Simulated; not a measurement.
# Atoms in YCu

YCu in the cubic space group Pm3̄m, with a = 3.425 Å. Cell and atoms were relaxed with PBEsol.

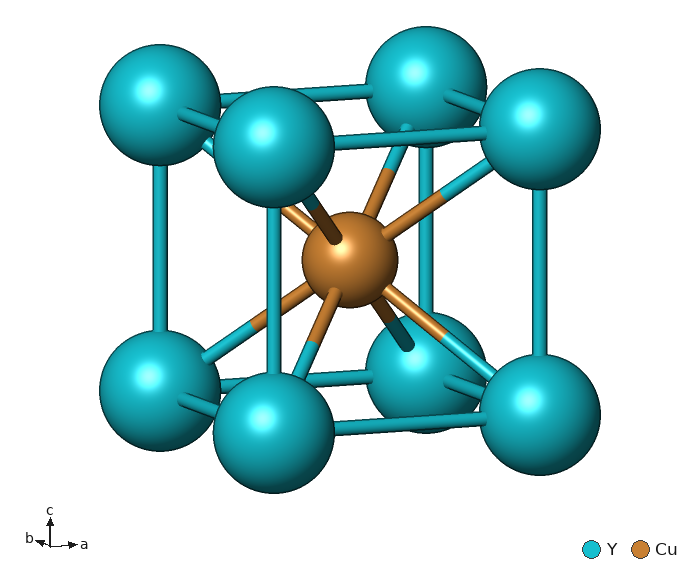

Around each Y lie eight Cu and six Y, eight at 2.97 Å and six at 3.42 Å. Around each Cu lie eight Y, at the corners of a regular cube, 2.97 Å away.

The conventional cell holds 1 formula unit in 40.2 Å³, which makes a density of 6.30 g/cm³. The structure is taken as given: this run doesn't tell whether it is the form that the compound takes at room conditions.

The run (cell relaxation, PBEsol, YCu, 2 atoms, k-mesh 12×12×12, cutoff 420 eV) took 5.8 s on 4 threads of Arm Neoverse V1, shared host.
